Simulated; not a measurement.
# The hydrogen on a lattice site H_N in Li9S3N (Pm-3m) at charge −1

One charge state (−1) of a hydrogen on a lattice site in Li9S3N (Pm-3m), run in a cell of 104 host atoms with 1 N taken out and 1 H put in.

Calculated with an electronic-structure code; plane-wave PAW DFT, PBEsol; relaxation and single points of a defect supercell at fixed charge in a uniform background.

## 1. Set-up

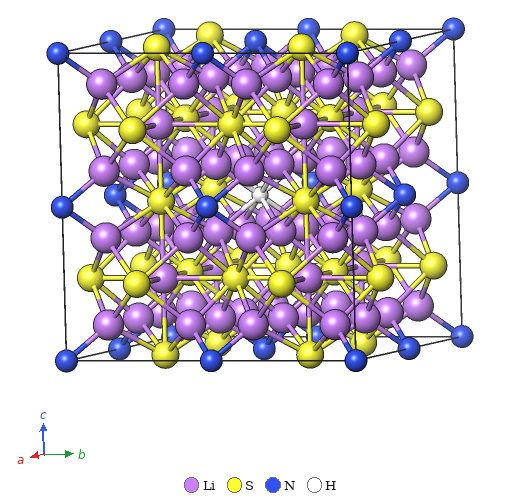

Start, viewed slightly off an axis; lithium purple, sulfur yellow, nitrogen blue, hydrogen white. Some periodic images of atoms are drawn too.

The cell holds 104 atoms: 72 Li, 24 S, 7 N and 1 H. Cell: a = 10.909 Å, b = 10.909 Å, c = 10.909 Å, α = 90.0°, β = 90.0°, γ = 90.0°. It derives from Li9S3N (space group Pm-3m). Nearest the centre at fractional (0.500, 0.500, 0.500): H104 at 0.00 Å, Li3 at 2.05 Å, Li27 at 2.05 Å, Li19 at 2.05 Å, Li60 at 2.05 Å, Li93 at 2.05 Å, Li69 at 2.05 Å, Li44 at 2.05 Å. The cell carries charge −1.

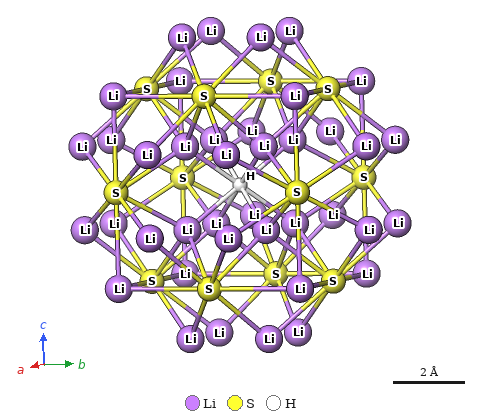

The atoms within 5 Å of the centre.

Screening for the image-charge correction: ε∞ = 4.54, ε0 = 11.18, from a response run on this crystal (DFPT, PBEsol) at that run's own cell.

The cell's shortest repeat is 10.9 Å.

The run is spin-polarised, with the moment locked to 1 μB.

## 2. Relaxing the atoms, PBEsol

Each atom starts 0.05 Å or so off its site in a random direction: a symmetric start keeps its symmetry, and would miss off-centre moves and Jahn–Teller distortions. Forces are taken at the zone centre alone. The cell holds 1 electron more than the neutral one, with a uniform background that keeps it neutral on the whole. The electron count is odd, so at least one spin is unpaired; this run locks the moment at 1 μB.

qm1_M1.relax_smeared/input.yaml reads:

```yaml
crystal:
  lattice:
    - [10.90945604, 0.0, 0.0]
    - [0.0, 10.90945604, 0.0]
    - [0.0, 0.0, 10.90945604]
  atoms:
    - { symbol: Li, position: [0.39151863, 0.10848137, 0.39151863] }
    - { symbol: Li, position: [0.10848137, 0.10848137, 0.10848137] }
    - { symbol: Li, position: [0.39151863, 0.39151863, 0.39151863] }
    - { symbol: Li, position: [0.10848137, 0.39151863, 0.10848137] }
    - { symbol: Li, position: [0.39151863, 0.10848137, 0.10848137] }
    - { symbol: Li, position: [0.39151863, 0.39151863, 0.10848137] }
    - { symbol: Li, position: [0.25, 0.25, 0.25] }
    - { symbol: Li, position: [0.10848137, 0.39151863, 0.39151863] }
    - { symbol: Li, position: [0.10848137, 0.10848137, 0.39151863] }
    - { symbol: S, position: [0.25, 0.25, 0.0] }
    - { symbol: S, position: [0.0, 0.25, 0.25] }
    - { symbol: S, position: [0.25, 0.0, 0.25] }
    - { symbol: "N", position: [0.0, 0.0, 0.0] }
    - { symbol: Li, position: [0.39151863, 0.10848137, 0.89151863] }
    - { symbol: Li, position: [0.10848137, 0.10848137, 0.60848137] }
    - { symbol: Li, position: [0.39151863, 0.39151863, 0.89151863] }
    - { symbol: Li, position: [0.10848137, 0.39151863, 0.60848137] }
    - { symbol: Li, position: [0.39151863, 0.10848137, 0.60848137] }
    - { symbol: Li, position: [0.39151863, 0.39151863, 0.60848137] }
    - { symbol: Li, position: [0.25, 0.25, 0.75] }
    - { symbol: Li, position: [0.10848137, 0.39151863, 0.89151863] }
    - { symbol: Li, position: [0.10848137, 0.10848137, 0.89151863] }
    - { symbol: S, position: [0.25, 0.25, 0.5] }
    - { symbol: S, position: [0.0, 0.25, 0.75] }
    - { symbol: S, position: [0.25, 0.0, 0.75] }
    - { symbol: "N", position: [0.0, 0.0, 0.5] }
    - { symbol: Li, position: [0.39151863, 0.60848137, 0.39151863] }
    - { symbol: Li, position: [0.10848137, 0.60848137, 0.10848137] }
    - { symbol: Li, position: [0.39151863, 0.89151863, 0.39151863] }
    - { symbol: Li, position: [0.10848137, 0.89151863, 0.10848137] }
    - { symbol: Li, position: [0.39151863, 0.60848137, 0.10848137] }
    - { symbol: Li, position: [0.39151863, 0.89151863, 0.10848137] }
    - { symbol: Li, position: [0.25, 0.75, 0.25] }
    - { symbol: Li, position: [0.10848137, 0.89151863, 0.39151863] }
    - { symbol: Li, position: [0.10848137, 0.60848137, 0.39151863] }
    - { symbol: S, position: [0.25, 0.75, 0.0] }
    - { symbol: S, position: [0.0, 0.75, 0.25] }
    - { symbol: S, position: [0.25, 0.5, 0.25] }
    - { symbol: "N", position: [0.0, 0.5, 0.0] }
    - { symbol: Li, position: [0.39151863, 0.60848137, 0.89151863] }
    - { symbol: Li, position: [0.10848137, 0.60848137, 0.60848137] }
    - { symbol: Li, position: [0.39151863, 0.89151863, 0.89151863] }
    - { symbol: Li, position: [0.10848137, 0.89151863, 0.60848137] }
    - { symbol: Li, position: [0.39151863, 0.60848137, 0.60848137] }
    - { symbol: Li, position: [0.39151863, 0.89151863, 0.60848137] }
    - { symbol: Li, position: [0.25, 0.75, 0.75] }
    - { symbol: Li, position: [0.10848137, 0.89151863, 0.89151863] }
    - { symbol: Li, position: [0.10848137, 0.60848137, 0.89151863] }
    - { symbol: S, position: [0.25, 0.75, 0.5] }
    - { symbol: S, position: [0.0, 0.75, 0.75] }
    - { symbol: S, position: [0.25, 0.5, 0.75] }
    - { symbol: "N", position: [0.0, 0.5, 0.5] }
    - { symbol: Li, position: [0.89151863, 0.10848137, 0.39151863] }
    - { symbol: Li, position: [0.60848137, 0.10848137, 0.10848137] }
    - { symbol: Li, position: [0.89151863, 0.39151863, 0.39151863] }
    - { symbol: Li, position: [0.60848137, 0.39151863, 0.10848137] }
    - { symbol: Li, position: [0.89151863, 0.10848137, 0.10848137] }
    - { symbol: Li, position: [0.89151863, 0.39151863, 0.10848137] }
    - { symbol: Li, position: [0.75, 0.25, 0.25] }
    - { symbol: Li, position: [0.60848137, 0.39151863, 0.39151863] }
    - { symbol: Li, position: [0.60848137, 0.10848137, 0.39151863] }
    - { symbol: S, position: [0.75, 0.25, 0.0] }
    - { symbol: S, position: [0.5, 0.25, 0.25] }
    - { symbol: S, position: [0.75, 0.0, 0.25] }
    - { symbol: "N", position: [0.5, 0.0, 0.0] }
    - { symbol: Li, position: [0.89151863, 0.10848137, 0.89151863] }
    - { symbol: Li, position: [0.60848137, 0.10848137, 0.60848137] }
    - { symbol: Li, position: [0.89151863, 0.39151863, 0.89151863] }
    - { symbol: Li, position: [0.60848137, 0.39151863, 0.60848137] }
    - { symbol: Li, position: [0.89151863, 0.10848137, 0.60848137] }
    - { symbol: Li, position: [0.89151863, 0.39151863, 0.60848137] }
    - { symbol: Li, position: [0.75, 0.25, 0.75] }
    - { symbol: Li, position: [0.60848137, 0.39151863, 0.89151863] }
    - { symbol: Li, position: [0.60848137, 0.10848137, 0.89151863] }
    - { symbol: S, position: [0.75, 0.25, 0.5] }
    - { symbol: S, position: [0.5, 0.25, 0.75] }
    - { symbol: S, position: [0.75, 0.0, 0.75] }
    - { symbol: "N", position: [0.5, 0.0, 0.5] }
    - { symbol: Li, position: [0.89151863, 0.60848137, 0.39151863] }
    - { symbol: Li, position: [0.60848137, 0.60848137, 0.10848137] }
    - { symbol: Li, position: [0.89151863, 0.89151863, 0.39151863] }
    - { symbol: Li, position: [0.60848137, 0.89151863, 0.10848137] }
    - { symbol: Li, position: [0.89151863, 0.60848137, 0.10848137] }
    - { symbol: Li, position: [0.89151863, 0.89151863, 0.10848137] }
    - { symbol: Li, position: [0.75, 0.75, 0.25] }
    - { symbol: Li, position: [0.60848137, 0.89151863, 0.39151863] }
    - { symbol: Li, position: [0.60848137, 0.60848137, 0.39151863] }
    - { symbol: S, position: [0.75, 0.75, 0.0] }
    - { symbol: S, position: [0.5, 0.75, 0.25] }
    - { symbol: S, position: [0.75, 0.5, 0.25] }
    - { symbol: "N", position: [0.5, 0.5, 0.0] }
    - { symbol: Li, position: [0.89151863, 0.60848137, 0.89151863] }
    - { symbol: Li, position: [0.60848137, 0.60848137, 0.60848137] }
    - { symbol: Li, position: [0.89151863, 0.89151863, 0.89151863] }
    - { symbol: Li, position: [0.60848137, 0.89151863, 0.60848137] }
    - { symbol: Li, position: [0.89151863, 0.60848137, 0.60848137] }
    - { symbol: Li, position: [0.89151863, 0.89151863, 0.60848137] }
    - { symbol: Li, position: [0.75, 0.75, 0.75] }
    - { symbol: Li, position: [0.60848137, 0.89151863, 0.89151863] }
    - { symbol: Li, position: [0.60848137, 0.60848137, 0.89151863] }
    - { symbol: S, position: [0.75, 0.75, 0.5] }
    - { symbol: S, position: [0.5, 0.75, 0.75] }
    - { symbol: S, position: [0.75, 0.5, 0.75] }
    - { symbol: H, position: [0.5, 0.5, 0.5] }
  host:
    repeats: [2, 2, 2]
    atoms:
      - { symbol: Li, position: [0.78303726, 0.21696274, 0.78303726] }
      - { symbol: Li, position: [0.21696274, 0.21696274, 0.21696274] }
      # ... 11 more atoms of the perfect host
total_charge: -1
basis:
  ecutwfc: 420
  xc_grid: 2
hamiltonian:
  xc: pbesol
kpoints:
  mp_grid: { grid: [1, 1, 1] }
magnetization:
  spin_polarized: true
  initial_magnetization: 1
  spin_locking: { lock_magnetization: hard }
scf:
  occupations: { method: fermi_dirac, width: 0.01 }
  max_iter: 60
output:
  forces: true
  charged_corrections:
    epsilon: 4.54
    static_epsilon: 11.18
    defect_position: [0.5, 0.5, 0.5]
relax:
  f_tol: 0.01
  max_steps: 80
  random_displacement: { amplitude: 0.05, seed: 700 }
checkpoint:
  write: "../qm1_M1.relax_smeared.run"
  compress: false
  write_wavefunctions: true
  write_every: 100000
```

On the command line:

```
dft run input.yaml --threads 4 --pin off --max-ram 7536MiB --backend cpu --events-out ev --progress --plain --runs-dir out
```

Numbers of over 12 decimals in the logs are rounded to 6 here.

What it wrote:

```text
[... repeated set-up lines and file paths are left out, and long positions are rounded to six places ...]
Engine: dft, aarch64-unknown-linux-gnu
Pseudopotentials: kind: paw
Pseudopotential: Li, paw, valence charge 3, recommended cutoff 420 eV (normal), Li.paw
Pseudopotential: S, paw, valence charge 6, recommended cutoff 420 eV (normal), S.paw
Pseudopotential: N, paw, valence charge 5, recommended cutoff 420 eV (normal), N.paw
Pseudopotential: H, paw, valence charge 1, recommended cutoff 420 eV (normal), H.paw
Functional definition: PBEsol
  exchange = pbesol_x
  correlation = pbesol_c
Crystal: 104 atoms, lattice volume = 1298.402 Å³
Basis set: ecut = 420 eV, 25413 PW (Γ), exchange–correlation on 150×150×150 points (8 copies of the dense FFT grid, shifted against one another)
Bands: 303, of which v1, the nominal top of the filled ones, is band 199 counted from 1 (198 counted from 0)
Symmetry: 1 space group operations
k-points: 1
Non-local potential: Li, projectors of the file, l = 0: 3, l = 1: 2, l = 2: 1
Non-local potential: S, projectors of the file, l = 0: 2, l = 1: 2, l = 2: 2
Non-local potential: N, projectors of the file, l = 0: 2, l = 1: 2, l = 2: 1
Non-local potential: H, projectors of the file, l = 0: 2, l = 1: 1
PAW form: soft (Blöchl's): semilocal exchange-correlation on the pseudo side does not see the compensation charge
PAW frozen core: S, regenerated for the run's functional, and the local potential with it (the file was generated under x = pbe(κ = 0.804, μ = 0.219515), c = pbe(β = 0.066725))
PAW frozen core: N, regenerated for the run's functional, and the local potential with it (the file was generated under x = pbe(κ = 0.804, μ = 0.219515), c = pbe(β = 0.066725))
PAW one-centre angular grid: Li, 110 points (default); XC on 64 Gauss nodes
PAW one-centre angular grid: S, 110 points (default); XC on 64 Gauss nodes
PAW one-centre angular grid: N, 110 points (default); XC on 64 Gauss nodes
PAW one-centre angular grid: H, 110 points (default); XC on 64 Gauss nodes
Initial density: superposition of atomic densities (chi_scale 0.1, normalization cell, long waves kept (reshape's long-wave potential 0.31 eV rms))
Starting moments: Σ|m| = 1 μB on 104 of 104 sites
Initial wavefunctions: pseudopotential atomic-orbital guess
Functional: x = pbesol(κ = 0.804, μ = 0.123457), c = pbesol(β = 0.046)
SCF iter   1: F=—  HF=-38631.169451 eV  |F-HF|=—  |Δ(HF+E_count)|=         —  Δρ=2.00e-2 (↑1.96e-2 ↓2.00e-2)  dr2=5.26e1  dr2_m=3.99e-2  M=1.000 μB ∫|m|=1.004 μB  β_m=0.30  ethr=3.10e-3  ⟨swp⟩=6.0  Hψ=2652  notcnv=0  defer=178
preconditioner: auto → Resta (q_TF=auto, 2.239 Å⁻¹)  ε∞=3.5  [insulator: Δε(μ)=0.028 eV  Ē_g=10.463 eV  σ=0.010 eV  W_gap=0.61  n_scr=250 (ndim 8)  ℏωp=16.4 eV  f_vac=0.000  D(μ)=46.33/eV (n_scr^D=364)  ε∞_Penn≈3.5]
spin=Collinear: Resta preconditioning applied to the charge; magnetization (m = ρ↑ − ρ↓) channel mixes plain (no charge-response kernel on spin).
SCF iter   2: F=—  HF=-38621.358394 eV  |F-HF|=—  |Δ(HF+E_count)|=    9.81e0  Δρ=1.18e-2 (↑1.09e-2 ↓1.18e-2)  dr2=1.42e1  dr2_m=1.00e-2  M=1.000 μB ∫|m|=1.008 μB  β_m=0.39  ethr=3.10e-3  ⟨swp⟩=2.0  Hψ=968  notcnv=0  defer=192
SCF iter   3: F=—  HF=-38619.044395 eV  |F-HF|=—  |Δ(HF+E_count)|=    2.31e0  Δρ=7.94e-3 (↑7.55e-3 ↓7.94e-3)  dr2=7.13e0  dr2_m=3.36e-3  M=1.000 μB ∫|m|=1.041 μB  β_m=0.70  ethr=3.10e-3  ⟨swp⟩=2.0  Hψ=498  notcnv=0  defer=192
SCF iter   4: F=—  HF=-38617.133171 eV  |F-HF|=—  |Δ(HF+E_count)|=    1.91e0  Δρ=2.00e-3 (↑2.00e-3 ↓1.91e-3)  dr2=1.15e0  dr2_m=2.30e-3  M=1.000 μB ∫|m|=1.205 μB  β_m=0.79  ethr=1.79e-3  ⟨swp⟩=2.5  Hψ=723  notcnv=0  defer=189
SCF iter   5: F=—  HF=-38617.049544 eV  |F-HF|=—  |Δ(HF+E_count)|=   8.36e-2  Δρ=2.96e-3 (↑2.96e-3 ↓1.44e-3)  dr2=5.03e-1  dr2_m=2.90e-2  M=1.000 μB ∫|m|=1.974 μB  β_m=0.86  ethr=2.88e-4  ⟨swp⟩=2.5  Hψ=643  notcnv=0  defer=189
SCF iter   6: F=—  HF=-38617.117237 eV  |F-HF|=—  |Δ(HF+E_count)|=   6.77e-2  Δρ=2.59e-3 (↑2.59e-3 ↓7.24e-4)  dr2=7.04e-1  dr2_m=1.85e-2  M=1.000 μB ∫|m|=2.329 μB  β_m=0.93  ethr=1.27e-4  ⟨swp⟩=3.5  Hψ=925  notcnv=0  defer=186
SCF iter   7: F=—  HF=-38617.122017 eV  |F-HF|=—  |Δ(HF+E_count)|=   4.78e-3  Δρ=1.40e-3 (↑1.40e-3 ↓6.76e-4)  dr2=3.24e-1  dr2_m=4.07e-3  M=1.000 μB ∫|m|=2.479 μB  β_m=0.96  ethr=1.27e-4  ⟨swp⟩=3.0  Hψ=652  notcnv=0  defer=186
SCF iter   8: F=—  HF=-38617.103588 eV  |F-HF|=—  |Δ(HF+E_count)|=   1.84e-2  Δρ=1.74e-3 (↑1.74e-3 ↓4.73e-4)  dr2=1.38e-1  dr2_m=8.91e-3  M=1.000 μB ∫|m|=2.518 μB  β_m=0.74  ethr=8.15e-5  ⟨swp⟩=2.0  Hψ=906  notcnv=0  defer=192
SCF iter   9: F=—  HF=-38617.104714 eV  |F-HF|=—  |Δ(HF+E_count)|=   1.13e-3  Δρ=1.16e-3 (↑1.16e-3 ↓3.54e-4)  dr2=6.13e-2  dr2_m=3.99e-3  M=1.000 μB ∫|m|=2.523 μB  β_m=0.45  ethr=3.49e-5  ⟨swp⟩=2.5  Hψ=619  notcnv=0  defer=192
SCF iter  10: F=—  HF=-38617.114922 eV  |F-HF|=—  |Δ(HF+E_count)|=   1.02e-2  Δρ=8.15e-4 (↑8.15e-4 ↓2.96e-4)  dr2=2.71e-2  dr2_m=1.96e-3  M=1.000 μB ∫|m|=2.568 μB  β_m=0.64  ethr=1.55e-5  ⟨swp⟩=3.0  Hψ=628  notcnv=0  defer=192
SCF iter  11: F=—  HF=-38617.123392 eV  |F-HF|=—  |Δ(HF+E_count)|=   8.47e-3  Δρ=4.40e-4 (↑4.40e-4 ↓3.38e-4)  dr2=1.93e-2  dr2_m=5.04e-4  M=1.000 μB ∫|m|=2.662 μB  β_m=0.60  ethr=6.82e-6  ⟨swp⟩=3.5  Hψ=933  notcnv=0  defer=192
[...]
relax step  14: F+E_penalty+E_count = -38619.82529158 eV  Δ(F+E_penalty+E_count) = +4.623e-2 eV  max|allowed force component| = 2.198e-1 eV/Å  Δτ_max = 0.1975 Å  (5 SCF iters, dr2 threshold 5.71e-5 eV, rejected (line search))
relax step  15: F+E_penalty+E_count = -38619.89180441 eV  Δ(F+E_penalty+E_count) = -2.028e-2 eV  max|allowed force component| = 1.377e-1 eV/Å  Δτ_max = 0.0757 Å  (8 SCF iters, accepted)
relax step  16: F+E_penalty+E_count = -38619.89799321 eV  Δ(F+E_penalty+E_count) = -6.189e-3 eV  max|allowed force component| = 5.577e-2 eV/Å  Δτ_max = 0.0973 Å  (5 SCF iters, dr2 threshold 5.07e-6 eV, accepted)
relax step  17: F+E_penalty+E_count = -38619.89733707 eV  Δ(F+E_penalty+E_count) = +6.561e-4 eV  max|allowed force component| = 5.532e-2 eV/Å  Δτ_max = 0.0465 Å  (6 SCF iters, dr2 threshold 5.10e-7 eV, rejected (line search))
relax step  18: F+E_penalty+E_count = -38619.90064755 eV  Δ(F+E_penalty+E_count) = -2.654e-3 eV  max|allowed force component| = 1.935e-2 eV/Å  Δτ_max = 0.0222 Å  (7 SCF iters, accepted)
[...]
relax step  19: F+E_penalty+E_count = -38619.90100601 eV  Δ(F+E_penalty+E_count) = -3.585e-4 eV  max|allowed force component| = 5.075e-3 eV/Å  Δτ_max = 0.0184 Å  (6 SCF iters, accepted)
NSCF: frozen V_eff on 1 k-points
the band table was solved once a step of the walk had ended and its energy, with any forces and stress, was formed, with the checks that follow a solve (2391 applications of the Hamiltonian). They found nothing against the state; [...]
SCF converged after 6 iterations
Stability checked in part: among states of this total moment the steps that led to this state did not find it unstable. No probe was made; neither looks for a lower state of another moment (fixed_total_moment; see scf.lower_state_search)
Magnetization: 1.0000 μB (199.0000 up, 198.0000 down)
Absolute magnetization: 1.3406 μB (∫|ρ↑−ρ↓|, with the PAW one-centre terms)
Spin contamination: 0.0040 ħ² per cell (⟨S²⟩ above its minimum at these occupations)
Per-site moments (μB) at R_I (Å): [(0.00228967, 0.840175), (0.00235351, 0.835087), (0.00172837, 0.986072), [... 101 left out ...]
Free energy (F): -38619.901006 eV
Harris-Foulkes:  -38619.901006 eV  (|F-HF|=9.08e-9)
Internal energy: -38619.901006 eV  (E = F + TS)
E sigma→0 (E₀):  -38619.901006 eV
Entropy (-TS):   -0.000000 eV (-0.000 meV/atom)
Fermi energy:    6.004554 (↑ 6.061068, ↓ 5.492570) eV
--- Per-component energies (eV) ---
  E_band       = -5961.418267
  E_kinetic    = 5155.641249
  E_local      = -12739.078420  (includes V_loc(G=0)·N_el)
  E_nonlocal   = -1377.439260
  E_hartree    = 3905.350705
  E_xc         = -3559.699455
  E_vxc        = -3716.116033  (∫ρ·V_xc dr)
  E_paw        = -16289.962507  (= ΣΔE_a)
  E_vpaw       = -1095.126269  (= ΣTr[D̂ρ^β])
  E_aug_tail   = 0.000873  (compensation charges beyond the density's cutoff)
  E_ewald      = -13716.397667
  E_core_change = 1.683475  (= ΣΔE_core)
  E_smearing   = -0.000000  (= −TS)
  E_closure    = -0.000000  (closes the sum)
  E_deformation_potential = -13.982947  (in the stress; not in F)
  Σ components = -38619.901006   (vs F -38619.901006, Δ=0.00e0)
--- Forces (eV/Å), atoms counted from 1 ---
  atom   1  Li     0.00020766    -0.00029764    -0.00005813
  atom   2  Li    -0.00010430     0.00002718     0.00031308
  atom   3  Li    -0.00004168     0.00034338     0.00017499
  [... 15 atoms left out ...]
  atom  19  Li    -0.00149833    -0.00146966    -0.00039128
  [... 7 atoms left out ...]
  atom  27  Li     0.00029579    -0.00002326     0.00005417
  [... 16 atoms left out ...]
  atom  44  Li    -0.00113598     0.00099640    -0.00043283
  [... 6 atoms left out ...]
  atom  51  S      0.00018211     0.00004649     0.00054806
  [... 8 atoms left out ...]
  atom  60  Li    -0.00014011     0.00024887     0.00012754
  [... 8 atoms left out ...]
  atom  69  Li     0.00141612    -0.00134786     0.00026678
  [... 17 atoms left out ...]
  atom  87  Li    -0.00048415     0.00020330     0.00009759
  [... 5 atoms left out ...]
  atom  93  Li     0.00145649     0.00136810    -0.00068717
  [... 10 atoms left out ...]
  atom 104  H     -0.00007758     0.00016453     0.00114437
  max |Σ_I F_I| component: 6.99e-6 eV/Å
--- Charged-cell corrections in eV (Makov–Payne, q = -1.000 e, ε = 11.180) ---
  F (periodic)     = -38619.901006  (uncorrected; the corrections below are reported, never added to it)
  E_corr1          = +0.167487  (monopole, q²α_M/2εL)
  F Makov-Payne    = -38619.733519  (F + E_corr1; no measured alignment; for a localised charge, not one spread in a band: unchecked)
  no potential alignment in this run, which stands beside a crystal: run the host's input off dft write-host-input, and read the two finished runs by dft place-levels (neither reads a slab, a wire or a sheet, whose cell leaves a vacuum)
--- Band table (eV) ---
  k-point 0 ↑: bands = ["-41.7318", "-41.7317", "-41.7317", "-41.7317", [... 295 left out ...] "11.2272", "11.2691", "11.2925", "11.2925"]
  k-point 0 ↓: bands = ["-41.7319", "-41.7319", "-41.7318", "-41.7318", [... 295 left out ...] "11.2482", "11.2943", "11.3034", "11.3034"]
--- Relaxed structure (19 steps of the walk, 17 accepted, 0 SCFs on fresh bases) ---
  F+E_penalty+E_count = -38619.90100601 eV   max|allowed force component| = 5.075e-3 eV/Å
  atoms:
    - { symbol: Li, position: [0.391486, 0.108758, 0.390340] }
    - { symbol: Li, position: [0.108088, 0.107790, 0.104298] }
    - { symbol: Li, position: [0.380277, 0.379932, 0.380396] }
    [... 15 atoms left out ...]
    - { symbol: Li, position: [0.389514, 0.389234, 0.626616] }
    [... 7 atoms left out ...]
    - { symbol: Li, position: [0.380255, 0.620244, 0.380419] }
    [... 16 atoms left out ...]
    - { symbol: Li, position: [0.389498, 0.611039, 0.626655] }
    [... 6 atoms left out ...]
    - { symbol: S, position: [0.240169, 0.500113, 0.750135] }
    [... 8 atoms left out ...]
    - { symbol: Li, position: [0.620571, 0.379941, 0.380380] }
    [... 8 atoms left out ...]
    - { symbol: Li, position: [0.611303, 0.389220, 0.626575] }
    [... 17 atoms left out ...]
    - { symbol: Li, position: [0.620585, 0.620238, 0.380412] }
    [... 5 atoms left out ...]
    - { symbol: Li, position: [0.611307, 0.611012, 0.626648] }
    [... 10 atoms left out ...]
    - { symbol: H, position: [0.500411, 0.500112, 0.698634] }
```

The job ended after 6.5 min (4 threads of Arm Neoverse V1, shared host; peak memory 2.4 GiB; 25 min of CPU time).

(Part 1 of 2 ends here.)

[Logs are printed without paths, hosts, clocks, repeated set-up lines and the standing remarks that a program may print on its own settings, such as how far it seeks lower states.]

[Hosts, paths, dates, database ids (printed as entryN), source tags and the programs' standing remarks are cut or masked in the printed files.]

[A defect's name tells the site on which it was built; relaxed atoms can leave that site.]

[For some hosts the program warned that the k-mesh of the response run may be too coarse for force constants and the static dielectric constant; such warnings are not shown here.]
